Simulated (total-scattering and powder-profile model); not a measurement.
# TiSeS: one structure, two pair distribution functions

TiSeS in the trigonal space group P3m1; a = 3.488 Å and c = 6.182 Å (computed by DFT). Both functions were computed from this structure, cut at Q = 30 Å⁻¹.

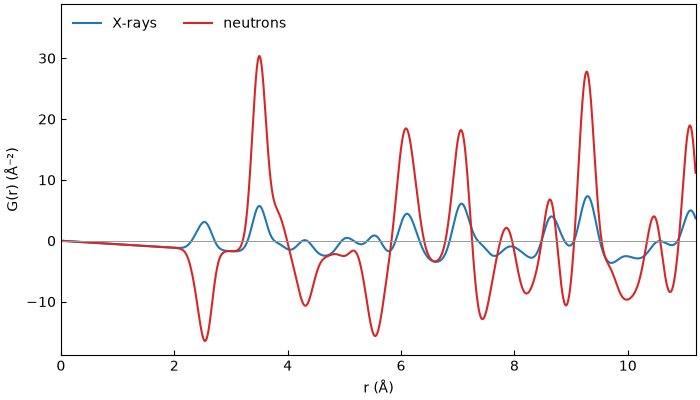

Every pair of atoms contributes at the same distance to both curves, but not with the same weight, since it counts by the product of what both atoms scatter. Se–Se pairs, nearest at 3.49 Å, have a weight of 2.01 with X-rays and 10.50 with neutrons (1 would be a pair of average scatterers). X-rays weigh atoms by their electrons (Se 34, Ti 22 and S 16), neutrons by nuclear scattering lengths (Se 8.0 fm, Ti −3.4 fm and S 2.8 fm). The structure is taken as given: this run doesn't tell whether it is the form that the compound takes at room conditions.
